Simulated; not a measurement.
# Li3PrSb2: from a guess to a relaxed structure, part 2 of 4

Where does this trial cell of Li3PrSb2 go when cell and atoms are let free?

DFT PBE, scalar-relativistic, plane waves, PAW; 4f electrons in the core of a trivalent norm-conserving potential. Earlier steps stand in the parts before.

### Step 3. Coarse relaxation

Input file input.yaml:

```yaml
crystal:
  lattice:
    - [3.39164895, 0.0, 0.0]
    - [0.0, 3.39164895, 0.0]
    - [0.0, 0.0, 10.26867609]
  atoms:
    - { symbol: Li, position: [0.0, 0.0, 0.83906811] }
    - { symbol: Li, position: [0.0, 0.0, 0.16093189] }
    - { symbol: Li, position: [0.0, 0.0, 0.5] }
    - { symbol: Pr, position: [0.5, 0.5, 0.0] }
    - { symbol: Sb, position: [0.5, 0.5, 0.32482469] }
    - { symbol: Sb, position: [0.5, 0.5, 0.67517531] }
basis:
  ecutwfc: 660
kpoints:
  mp_grid: { grid: [6, 6, 2] }
hamiltonian:
  xc: pbe
  pseudopotentials:
    kind: paw
    paw: { Pr: "pseudopotentials/pbe/nc/lanthanide_3plus/Pr.nc.paw" }
scf:
  occupations: { method: gaussian, width: 0.1 }
  lower_state_search: "off"
output:
  forces: true
  stress: true
  eigenvalues: true
relax:
  adjacent_minimum: "off"
  f_tol: 0.04
  max_steps: 70
  cell: { stress_tol: 0.4 }
```

Run with:

```
$ dft run input.yaml --threads 1 --pin off --max-ram 2560MiB --backend cpu --events-out ev --progress --plain --runs-dir out
```

The program printed:

```text
Warning: RAYON_NUM_THREADS=1 ignored (pool sized by the plan → 1); use --threads N
Pr: read from a norm-conserving record beside PAW files; such a site has no one-centre terms, and under a hybrid no exact exchange with its core (scaled_semilocal), whatever hamiltonian.pseudopotentials.frozen_core_exchange says
Engine: dft, aarch64-unknown-linux-gnu
Pseudopotentials: kind: paw
Pseudopotential: Li, paw, valence charge 3, recommended cutoff 420 eV (normal), Li.paw
Pseudopotential: Pr, nc, valence charge 11, recommended cutoff 653.07327 eV (normal), <dir>
Pseudopotential: Sb, paw, valence charge 15, recommended cutoff 420 eV (normal), Sb.paw
Functional definition: PBE
  parameter kappa = 0.804
  parameter beta = 0.06672455060314922
  exchange = pbe_x(kappa = kappa, mu = beta*pi^2/3)
  correlation = pbe_c(beta = beta)
Crystal: 6 atoms, lattice volume = 118.123 Å³
Basis set: ecut = 660 eV, 4555 PW (Γ), exchange–correlation on 60×60×180 points (8 copies of the dense FFT grid, shifted against one another)
Bands: 31, of which v1, the nominal top of the filled ones, is band 25 counted from 1 (24 counted from 0)
Symmetry: 16 space group operations
Space group: P4/mmm (ITA 123), of the structure as read, at distance tolerance 4.9e-5 Å
k-points: 20 of 72
Non-local potential: Li, projectors of the file, l = 0: 3, l = 1: 2, l = 2: 1
Non-local potential: Pr, projectors of the file, l = 0: 2, l = 1: 2, l = 2: 2, l = 3: 1
Non-local potential: Sb, projectors of the file, l = 0: 2, l = 1: 2, l = 2: 2, l = 3: 2
PAW form: soft (Blöchl's): semilocal exchange-correlation on the pseudo side does not see the compensation charge
PAW one-centre angular grid: Li, 110 points (default); XC on 64 Gauss nodes
PAW one-centre angular grid: Sb, 590 points (default); XC on 64 Gauss nodes
Initial density: superposition of atomic densities (chi_scale 0.1, normalization cell, long waves kept (reshape's long-wave potential 0.97 eV rms))
Initial wavefunctions: pseudopotential atomic-orbital guess
Functional: x = pbe(κ = 0.804, μ = 0.2195149727645171), c = pbe(β = 0.06672455060314922)
SCF iter   1: F=—  HF=-14613.451709 eV  |F-HF|=—  |Δ(HF+E_count)|=         —  Δρ=1.35e-1  dr2=3.63e2  ethr=3.10e-3  ⟨swp⟩=7.7  Hψ=3135  notcnv=0
preconditioner: auto → Resta (q_TF=auto, 2.364 Å⁻¹)  ε∞=6.2  [insulator: Δε(μ)=0.200 eV  Ē_g=6.008 eV  σ=0.100 eV  W_gap=0.70  n_scr=26 (ndim 8)  ℏωp=13.7 eV  f_vac=0.000  D(μ)=2.32/eV (n_scr^D=10)  ε∞_Penn≈6.2]
SCF iter   2: F=—  HF=-14593.518912 eV  |F-HF|=—  |Δ(HF+E_count)|=    1.99e1  Δρ=6.62e-2  dr2=8.66e1  ethr=3.10e-3  ⟨swp⟩=7.2  Hψ=2417  notcnv=0  defer=24
preconditioner: auto → Kerker (q_TF=auto, 2.364 Å⁻¹)  [metal: Δε(μ)=0.041 eV  Ē_g=10.254 eV  σ=0.100 eV  W_gap=0.23  n_scr=26 (ndim 8)  ℏωp=16.0 eV  f_vac=0.000  D(μ)=2.81/eV (n_scr^D=18)]
SCF iter   3: F=—  HF=-14586.542017 eV  |F-HF|=—  |Δ(HF+E_count)|=    6.98e0  Δρ=1.77e-2  dr2=6.10e-1  ethr=3.10e-3  ⟨swp⟩=5.3  Hψ=1730  notcnv=0  defer=19
SCF iter   4: F=—  HF=-14586.392381 eV  |F-HF|=—  |Δ(HF+E_count)|=   1.50e-1  Δρ=1.06e-2  dr2=2.47e-1  ethr=1.22e-3  ⟨swp⟩=2.4  Hψ=873  notcnv=0  defer=23
SCF iter   5: F=—  HF=-14586.307962 eV  |F-HF|=—  |Δ(HF+E_count)|=   8.44e-2  Δρ=1.88e-3  dr2=1.65e-2  ethr=4.94e-4  ⟨swp⟩=2.4  Hψ=935  notcnv=0  defer=23
SCF iter   6: F=—  HF=-14586.307098 eV  |F-HF|=—  |Δ(HF+E_count)|=   8.64e-4  Δρ=1.19e-3  dr2=8.54e-3  ethr=3.30e-5  ⟨swp⟩=1.8  Hψ=678  notcnv=0  defer=23
SCF iter   7: F=—  HF=-14586.305998 eV  |F-HF|=—  |Δ(HF+E_count)|=   1.10e-3  Δρ=6.31e-4  dr2=2.34e-3  ethr=1.71e-5  ⟨swp⟩=1.7  Hψ=624  notcnv=0  defer=23
SCF iter   8: F=—  HF=-14586.305821 eV  |F-HF|=—  |Δ(HF+E_count)|=   1.76e-4  Δρ=4.49e-4  dr2=6.15e-4  ethr=4.68e-6  ⟨swp⟩=1.0  Hψ=623  notcnv=0  defer=23
SCF iter   9: F=—  HF=-14586.305664 eV  |F-HF|=—  |Δ(HF+E_count)|=   1.57e-4  Δρ=1.98e-4  dr2=1.15e-4  ethr=1.23e-6  ⟨swp⟩=1.9  Hψ=822  notcnv=0  defer=23
SCF iter  10: F=—  HF=-14586.305627 eV  |F-HF|=—  |Δ(HF+E_count)|=   3.68e-5  Δρ=1.69e-5  dr2=8.31e-7  ethr=2.31e-7  ⟨swp⟩=2.0  Hψ=818  notcnv=0  defer=23
SCF iter  11: F=—  HF=-14586.305613 eV  |F-HF|=—  |Δ(HF+E_count)|=   1.39e-5  Δρ=4.05e-6  dr2=4.05e-8  ethr=2.00e-10  ⟨swp⟩=12.8  Hψ=3700  notcnv=0
SCF iter  12: F=-14586.305613 eV  HF=-14586.305613 eV  |F-HF|=2.14e-9  |Δ(HF+E_count)|=   4.72e-9  Δρ=1.39e-6  dr2=4.59e-9  ethr=8.10e-11  ⟨swp⟩=2.0  Hψ=2295  notcnv=0
SCF 1 converged in 12 iterations: F = -14586.305613 eV  dr2 = 4.59e-9
relax step   1: F+E_penalty+E_count = -14586.30561300 eV  Δ(F+E_penalty+E_count) = +0.000e0 eV  max|allowed force component| = 1.289e0 eV/Å  Δτ_max = 0.0000 Å  P = +7.170 GPa  Ω = 118.123 Å³  (12 SCF iters, dr2 threshold 1.00e-7 eV, accepted)
Crystal: 6 atoms, lattice volume = 129.133 Å³
Basis set: ecut = 660 eV, 5029 PW (Γ), exchange–correlation on 60×60×180 points (8 copies of the dense FFT grid, shifted against one another)
Initial density: handed on by an earlier stage of this run
Initial wavefunctions: those handed on with the density
SCF iter   1: F=—  HF=-14588.790645 eV  |F-HF|=—  |Δ(HF+E_count)|=         —  Δρ=3.09e-2  dr2=2.18e1  ethr=3.10e-3  ⟨swp⟩=8.1  Hψ=3073  notcnv=0
preconditioner: auto → Resta (q_TF=auto, 2.329 Å⁻¹)  ε∞=5.2  [insulator: Δε(μ)=0.131 eV  Ē_g=6.380 eV  σ=0.100 eV  W_gap=0.58  n_scr=26 (ndim 8)  ℏωp=13.1 eV  f_vac=0.000  D(μ)=1.66/eV (n_scr^D=4)  ε∞_Penn≈5.2]
SCF iter   2: F=—  HF=-14588.055438 eV  |F-HF|=—  |Δ(HF+E_count)|=   7.35e-1  Δρ=2.56e-2  dr2=1.40e1  ethr=3.10e-3  ⟨swp⟩=4.3  Hψ=1218  notcnv=0  defer=25
preconditioner: auto → Kerker (q_TF=auto, 2.329 Å⁻¹)  [metal: Δε(μ)=0.103 eV  Ē_g=5.478 eV  σ=0.100 eV  W_gap=0.48  n_scr=26 (ndim 8)  ℏωp=13.1 eV  f_vac=0.000  D(μ)=1.70/eV (n_scr^D=4)]
SCF iter   3: F=—  HF=-14587.077035 eV  |F-HF|=—  |Δ(HF+E_count)|=   9.78e-1  Δρ=4.06e-3  dr2=5.83e-2  ethr=3.10e-3  ⟨swp⟩=3.0  Hψ=956  notcnv=0  defer=21
SCF iter   4: F=—  HF=-14587.069263 eV  |F-HF|=—  |Δ(HF+E_count)|=   7.77e-3  Δρ=1.90e-3  dr2=2.52e-2  ethr=1.17e-4  ⟨swp⟩=1.6  Hψ=783  notcnv=0  defer=21
SCF iter   5: F=—  HF=-14587.066298 eV  |F-HF|=—  |Δ(HF+E_count)|=   2.96e-3  Δρ=1.01e-3  dr2=4.81e-3  ethr=5.03e-5  ⟨swp⟩=1.8  Hψ=632  notcnv=0  defer=21
SCF iter   6: F=—  HF=-14587.065092 eV  |F-HF|=—  |Δ(HF+E_count)|=   1.21e-3  Δρ=3.22e-4  dr2=6.42e-4  ethr=9.63e-6  ⟨swp⟩=2.0  Hψ=696  notcnv=0  defer=21
SCF iter   7: F=—  HF=-14587.064974 eV  |F-HF|=—  |Δ(HF+E_count)|=   1.17e-4  Δρ=1.11e-4  dr2=2.13e-4  ethr=1.28e-6  ⟨swp⟩=2.0  Hψ=736  notcnv=0  defer=21
SCF iter   8: F=—  HF=-14587.064947 eV  |F-HF|=—  |Δ(HF+E_count)|=   2.73e-5  Δρ=2.75e-5  dr2=1.81e-6  ethr=4.26e-7  ⟨swp⟩=1.1  Hψ=605  notcnv=0  defer=21
SCF iter   9: F=—  HF=-14587.064947 eV  |F-HF|=—  |Δ(HF+E_count)|=   6.15e-8  Δρ=1.23e-5  dr2=1.69e-6  ethr=1.20e-9  ⟨swp⟩=11.2  Hψ=3076  notcnv=0
SCF iter  10: F=-14587.064947 eV  HF=-14587.064947 eV  |F-HF|=2.31e-7  |Δ(HF+E_count)|=   9.62e-8  Δρ=4.56e-6  dr2=2.56e-7  ethr=1.20e-9  ⟨swp⟩=3.0  Hψ=2043  notcnv=0
SCF 2 converged in 10 iterations: F = -14587.064947 eV  dr2 = 2.56e-7
relax step   2: F+E_penalty+E_count = -14587.06494680 eV  Δ(F+E_penalty+E_count) = -7.593e-1 eV  max|allowed force component| = 6.042e-1 eV/Å  Δτ_max = 0.1950 Å  P = +2.815 GPa  Ω = 129.133 Å³  energy of the carried Pulay correction = -1.719e-4 eV  (10 SCF iters, dr2 threshold 6.00e-7 eV, accepted)
Crystal: 6 atoms, lattice volume = 136.435 Å³
Basis set: ecut = 660 eV, 5277 PW (Γ), exchange–correlation on 60×60×180 points (8 copies of the dense FFT grid, shifted against one another)
SCF iter   1: F=—  HF=-14588.070349 eV  |F-HF|=—  |Δ(HF+E_count)|=         —  Δρ=2.16e-2  dr2=1.07e1  ethr=3.10e-3  ⟨swp⟩=7.5  Hψ=2588  notcnv=0
preconditioner: auto → Resta (q_TF=auto, 2.308 Å⁻¹)  ε∞=5.5  [insulator: Δε(μ)=0.140 eV  Ē_g=6.006 eV  σ=0.100 eV  W_gap=0.58  n_scr=26 (ndim 8)  ℏωp=12.7 eV  f_vac=0.000  D(μ)=2.10/eV (n_scr^D=4)  ε∞_Penn≈5.5]
SCF iter   2: F=—  HF=-14587.851274 eV  |F-HF|=—  |Δ(HF+E_count)|=   2.19e-1  Δρ=1.93e-2  dr2=8.32e0  ethr=3.10e-3  ⟨swp⟩=3.4  Hψ=986  notcnv=0  defer=21
preconditioner: auto → Kerker (q_TF=auto, 2.308 Å⁻¹)  [metal: Δε(μ)=0.035 eV  Ē_g=5.349 eV  σ=0.100 eV  W_gap=0.19  n_scr=26 (ndim 8)  ℏωp=12.7 eV  f_vac=0.000  D(μ)=3.60/eV (n_scr^D=26)]
SCF iter   3: F=—  HF=-14587.318575 eV  |F-HF|=—  |Δ(HF+E_count)|=   5.33e-1  Δρ=3.07e-3  dr2=3.29e-2  ethr=3.10e-3  ⟨swp⟩=2.9  Hψ=849  notcnv=0  defer=20
SCF iter   4: F=—  HF=-14587.312828 eV  |F-HF|=—  |Δ(HF+E_count)|=   5.75e-3  Δρ=1.17e-3  dr2=8.92e-3  ethr=6.57e-5  ⟨swp⟩=2.2  Hψ=886  notcnv=0  defer=17
SCF iter   5: F=—  HF=-14587.311269 eV  |F-HF|=—  |Δ(HF+E_count)|=   1.56e-3  Δρ=4.58e-4  dr2=5.49e-4  ethr=1.78e-5  ⟨swp⟩=2.0  Hψ=756  notcnv=0  defer=17
SCF iter   6: F=—  HF=-14587.311166 eV  |F-HF|=—  |Δ(HF+E_count)|=   1.04e-4  Δρ=1.95e-4  dr2=2.42e-4  ethr=1.10e-6  ⟨swp⟩=2.0  Hψ=967  notcnv=0  defer=17
SCF iter   7: F=—  HF=-14587.311152 eV  |F-HF|=—  |Δ(HF+E_count)|=   1.33e-5  Δρ=5.75e-5  dr2=7.35e-6  ethr=4.83e-7  ⟨swp⟩=1.6  Hψ=612  notcnv=0  defer=17
SCF iter   8: F=—  HF=-14587.311152 eV  |F-HF|=—  |Δ(HF+E_count)|=   5.47e-7  Δρ=2.61e-5  dr2=6.97e-6  ethr=1.47e-8  ⟨swp⟩=2.0  Hψ=793  notcnv=0  defer=17
SCF iter   9: F=-14587.311151 eV  HF=-14587.311151 eV  |F-HF|=1.16e-7  |Δ(HF+E_count)|=   4.84e-7  Δρ=1.02e-5  dr2=2.45e-7  ethr=1.20e-9  ⟨swp⟩=8.9  Hψ=2754  notcnv=0
SCF 3 converged in 9 iterations: F = -14587.311151 eV  dr2 = 2.45e-7
relax step   3: F+E_penalty+E_count = -14587.31115112 eV  Δ(F+E_penalty+E_count) = -2.462e-1 eV  max|allowed force component| = 2.014e-1 eV/Å  Δτ_max = 0.1956 Å  P = +0.927 GPa  Ω = 136.435 Å³  energy of the carried Pulay correction = -2.778e-4 eV  (9 SCF iters, dr2 threshold 6.00e-7 eV, accepted)
[... 13 lines left out ...]
relax step   4: F+E_penalty+E_count = -14587.37858793 eV  Δ(F+E_penalty+E_count) = -6.744e-2 eV  max|allowed force component| = 7.309e-2 eV/Å  Δτ_max = 0.1111 Å  P = +0.167 GPa  Ω = 141.749 Å³  energy of the carried Pulay correction = -3.511e-4 eV  (8 SCF iters, dr2 threshold 6.00e-7 eV, accepted)
[... 12 lines left out ...]
relax step   5: F+E_penalty+E_count = -14587.38333129 eV  Δ(F+E_penalty+E_count) = -4.743e-3 eV  max|allowed force component| = 1.003e-1 eV/Å  Δτ_max = 0.0127 Å  P = -0.257 GPa  Ω = 144.723 Å³  energy of the carried Pulay correction = -3.909e-4 eV  (7 SCF iters, dr2 threshold 4.01e-7 eV, accepted)
[... 12 lines left out ...]
relax step   6: F+E_penalty+E_count = -14587.38800743 eV  Δ(F+E_penalty+E_count) = -4.676e-3 eV  max|allowed force component| = 4.307e-2 eV/Å  Δτ_max = 0.0361 Å  P = +0.164 GPa  Ω = 144.213 Å³  energy of the carried Pulay correction = -3.841e-4 eV  (7 SCF iters, dr2 threshold 6.00e-7 eV, accepted)
[... 11 lines left out ...]
relax step   7: F+E_penalty+E_count = -14587.38901142 eV  Δ(F+E_penalty+E_count) = -1.004e-3 eV  max|allowed force component| = 1.391e-3 eV/Å  Δτ_max = 0.0120 Å  P = +0.018 GPa  Ω = 144.295 Å³  energy of the carried Pulay correction = -3.852e-4 eV  (6 SCF iters, dr2 threshold 1.16e-7 eV, accepted)
Basis set: ecut = 660 eV, 5549 PW (Γ), exchange–correlation on 64×64×180 points (8 copies of the dense FFT grid, shifted against one another)
Initial wavefunctions: pseudopotential atomic-orbital guess (no wavefunctions were taken with the density)
iter 1 solved again at ethr=3.15e-7 eV; its pass at ethr=3.10e-3 eV (dr2=1.57e-4 eV) is discarded
SCF iter   1: F=—  HF=-14587.390325 eV  |F-HF|=—  |Δ(HF+E_count)|=         —  Δρ=1.23e-4  dr2=1.29e-6  ethr=3.15e-7  ⟨swp⟩=3.1  Hψ=4308  notcnv=0
preconditioner: auto → Kerker (q_TF=auto, 2.287 Å⁻¹)  [metal: Δε(μ)=0.040 eV  Ē_g=5.428 eV  σ=0.100 eV  W_gap=0.22  n_scr=26 (ndim 8)  ℏωp=12.4 eV  f_vac=0.000  D(μ)=5.48/eV (n_scr^D=48)]
SCF iter   2: F=—  HF=-14587.390468 eV  |F-HF|=—  |Δ(HF+E_count)|=   1.43e-4  Δρ=6.40e-5  dr2=3.43e-7  ethr=2.58e-9  ⟨swp⟩=2.0  Hψ=1119  notcnv=0
SCF iter   3: F=—  HF=-14587.390502 eV  |F-HF|=—  |Δ(HF+E_count)|=   3.46e-5  Δρ=3.22e-6  dr2=1.49e-8  ethr=6.85e-10  ⟨swp⟩=2.0  Hψ=1123  notcnv=0
SCF iter   4: F=—  HF=-14587.390502 eV  |F-HF|=—  |Δ(HF+E_count)|=   2.59e-9  Δρ=1.29e-6  dr2=8.70e-9  ethr=7.68e-12  ⟨swp⟩=6.9  Hψ=2685  notcnv=0
SCF iter   5: F=-14587.390502 eV  HF=-14587.390502 eV  |F-HF|=1.24e-9  |Δ(HF+E_count)|=   3.19e-9  Δρ=9.16e-7  dr2=1.91e-9  ethr=7.68e-12  ⟨swp⟩=3.0  Hψ=2010  notcnv=0
SCF 8 converged in 5 iterations: F = -14587.390502 eV  dr2 = 1.91e-9
relax step   8: F+E_penalty+E_count = -14587.39050232 eV  Δ(F+E_penalty+E_count) = -1.491e-3 eV  max|allowed force component| = 1.296e-3 eV/Å  Δτ_max = 0.0000 Å  P = +0.041 GPa  Ω = 144.295 Å³  stress off target by 6.07e-2 GPa  SCF on the basis re-selected at this cell (its energy is not comparable with the rows above)  (5 SCF iters)
basis re-selected at this cell: Δ(F+E_penalty+E_count) = -1.491e-3 eV, ΔP = +0.023 GPa vs the last step (what re-selecting the basis moved, of the pressure what is left beyond the Pulay correction that the steps carried, after the strain that the cell walked since its last selection, with what the two solves' SCF thresholds leave and, on support functions, any second-order correction that the steps lacked; it is no measure of the basis error at this ecutwfc). The dense FFT grid was sized anew with the basis: this SCF ran on 32×32×90 points, the steps before it on 30×30×90, so part of this shift can come from that change (see relax.cell in the input reference). This SCF's stress stands 6.07e-2 GPa from its target on what of the cell is left free (relax.cell.stress_tol is 4.00e-1 GPa) and its largest allowed force component is 1.30e-3 eV/Å (relax.f_tol is 4.00e-2 eV/Å): within both
SCF converged after 5 iterations
Free energy (F): -14587.390502 eV
Harris-Foulkes:  -14587.390502 eV  (|F-HF|=1.24e-9)
Internal energy: -14587.363113 eV  (E = F + TS)
E sigma→0 (E₀):  -14587.376807 eV
Entropy (-TS):   -0.027390 eV (-4.565 meV/atom)
Fermi energy:    7.243923 eV
--- Per-component energies (eV) ---
  E_band       = -722.980121
  E_kinetic    = 712.296990
  E_local      = -4446.309053  (includes V_loc(G=0)·N_el)
  E_nonlocal   = 687.215633
  E_hartree    = 1879.447017
  E_xc         = -541.474321
  E_vxc        = -407.226970  (∫ρ·V_xc dr)
  E_paw        = -9214.183197  (= ΣΔE_a)
  E_vpaw       = -1027.849984  (= ΣTr[D̂ρ^β])
  E_aug_tail   = -0.000152  (compensation charges beyond the density's cutoff)
  E_ewald      = -3664.356029
  E_smearing   = -0.027390  (= −TS)
  E_closure    = 0.000000  (closes the sum)
  Σ components = -14587.390502   (vs F -14587.390502, Δ=0.00e0)
--- Forces (eV/Å), atoms counted from 1 ---
  atom   1  Li    -0.00000000     0.00000000    -0.00129579
  atom   2  Li     0.00000000    -0.00000000     0.00129579
  atom   3  Li     0.00000000     0.00000000     0.00000000
  atom   4  Pr     0.00000000    -0.00000000     0.00000000
  atom   5  Sb    -0.00000000     0.00000000    -0.00129275
  atom   6  Sb     0.00000000    -0.00000000     0.00129275
  max |Σ_I F_I| component: 6.31e-30 eV/Å
--- Stress (GPa, compression-positive) ---
        0.060735       0.000000      -0.000000
        0.000000       0.060735       0.000000
       -0.000000       0.000000       0.001533
  P = ⅓ Tr σ = 0.0410 GPa (0.410 kbar)
--- Band table (eV; the first three rows and the last of 20) ---
  k-point 0: bands = ["-39.6694", "-38.7361", "-38.7361", "-29.2865", "-21.2026", "-21.2025", "-21.1952", "-21.1951", "-21.1273", "-21.1273", "-21.1259", "-21.1259", "-21.1219", "-21.1173", "-11.2361", "-10.9627", "-10.9627", "-2.6770", "-2.2299", "3.3118", "5.3630", "5.7374", "7.0057", "8.0135", "8.0135", "8.0300", "8.0300", "9.6622", "10.8124", "10.8124", "11.0846"]
  k-point 1: bands = ["-39.6694", "-38.7361", "-38.7361", "-29.2865", "-21.2026", "-21.2025", "-21.1952", "-21.1951", "-21.1272", "-21.1272", "-21.1259", "-21.1259", "-21.1230", "-21.1163", "-11.2361", "-10.9627", "-10.9627", "-2.5657", "-2.3679", "4.1117", "4.1375", "6.0114", "7.0059", "7.7726", "7.7726", "8.3602", "8.3602", "9.8671", "10.5590", "10.5590", "11.7055"]
  k-point 2: bands = ["-39.6693", "-38.7359", "-38.7359", "-29.2754", "-21.1979", "-21.1977", "-21.1969", "-21.1968", "-21.1290", "-21.1276", "-21.1271", "-21.1257", "-21.1200", "-21.1154", "-11.2180", "-11.1149", "-10.9494", "-2.4755", "-2.0277", "3.5607", "5.6851", "5.8926", "6.3488", "6.4429", "7.4585", "8.2654", "8.2690", "9.3949", "9.8381", "10.9308", "10.9776"]
  k-point 19: bands = ["-39.6684", "-38.7347", "-38.7347", "-29.1986", "-21.2093", "-21.2092", "-21.1635", "-21.1634", "-21.1339", "-21.1339", "-21.1323", "-21.1323", "-21.1088", "-21.1020", "-11.4624", "-11.4624", "-11.0939", "-0.3313", "-0.1756", "4.0193", "4.0193", "4.5785", "4.5785", "5.8587", "6.6972", "7.0645", "7.6996", "7.6996", "8.9297", "9.1591", "10.9037"]
--- Relaxed structure (7 steps of the walk, 7 accepted, 1 SCFs on fresh bases) ---
  F+E_penalty+E_count = -14587.39050232 eV   max|allowed force component| = 1.296e-3 eV/Å   (the final SCF, on the basis selected at the relaxed cell)
  cell:  # Å, volume = 144.2953 Å³
    - [3.705757772322017, 1.3312898847018355e-33, 6.032407213976166e-33]
    - [2.3963217924633037e-33, 3.705757772322017, -8.653384250561929e-34]
    - [1.9473126781897053e-32, -2.619929163108931e-33, 10.507468974741123]
  atoms:
    - { symbol: Li, position: [-3.206688355876147e-34, -4.945720474300246e-34, 0.7876922097915816] }
    - { symbol: Li, position: [7.156476755985328e-34, -2.6743415989750312e-34, 0.21230779020841845] }
    - { symbol: Li, position: [-6.78234369736285e-34, -6.347587123915026e-34, 0.5] }
    - { symbol: Pr, position: [0.49999999999999994, 0.49999999999999994, 1.1262233876907428e-19] }
    - { symbol: Sb, position: [0.49999999999999994, 0.49999999999999994, 0.31163843246148204] }
    - { symbol: Sb, position: [0.49999999999999994, 0.49999999999999994, 0.6883615675385181] }
```

It took 59 s on 1 thread of Arm Neoverse V2, shared host; peak memory 0.49 GiB.

The steps of the relaxation:

| step | E - E(step 1) (eV/cell) | largest force component (eV/Å) | pressure (GPa) | volume (Å³) |
| --- | --- | --- | --- | --- |
| 1 | 0.0000 | 1.2890 | 7.17 | 118.12 |
| 2 | -0.7593 | 0.6042 | 2.81 | 129.13 |
| 3 | -1.0055 | 0.2014 | 0.93 | 136.43 |
| 4 | -1.0730 | 0.0731 | 0.17 | 141.75 |
| 5 | -1.0777 | 0.1003 | -0.26 | 144.72 |
| 6 | -1.0824 | 0.0431 | 0.16 | 144.21 |
| 7 | -1.0834 | 0.0014 | 0.02 | 144.30 |
| 8 | -1.0849 | 0.0013 | 0.04 | 144.30 |

Step 1 is the start. Step 8 repeats the geometry before it on a plane-wave basis chosen anew for that cell, so its energy need not be comparable with the rows above.

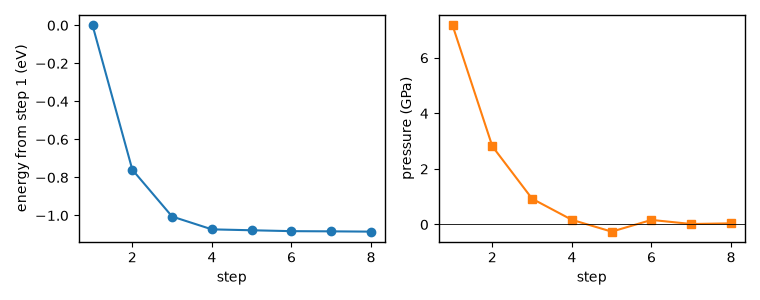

Energy and pressure along the relaxation.

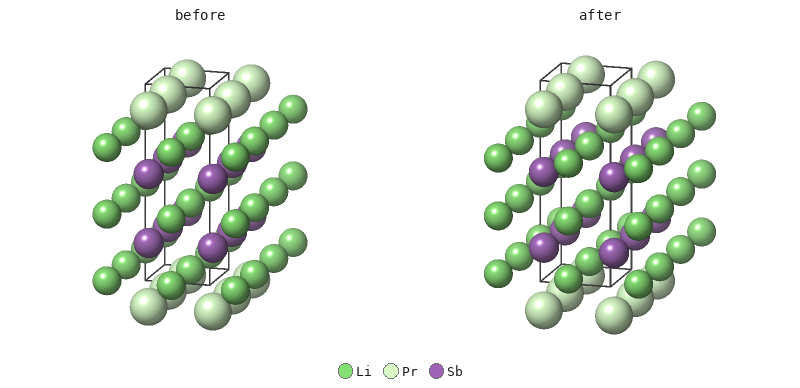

The structure before (left) and after (right) the relaxation, drawn at the same scale.

|  | before | after | change |
| --- | --- | --- | --- |
| a (Å) | 3.392 | 3.706 | +9.3 % |
| b (Å) | 3.392 | 3.706 | +9.3 % |
| c (Å) | 10.269 | 10.507 | +2.3 % |
| volume (Å³/atom) | 19.69 | 24.05 | +22.2 % |
| shortest distance (Å) | 2.912 | 2.821 | -3.2 % |
| space group (0.01 Å) | P4/mmm | P4/mmm | same |

The run keeps the 16 symmetry operations of the start, so it could not have lowered the symmetry.

(Part 2 of 4 ends here.)
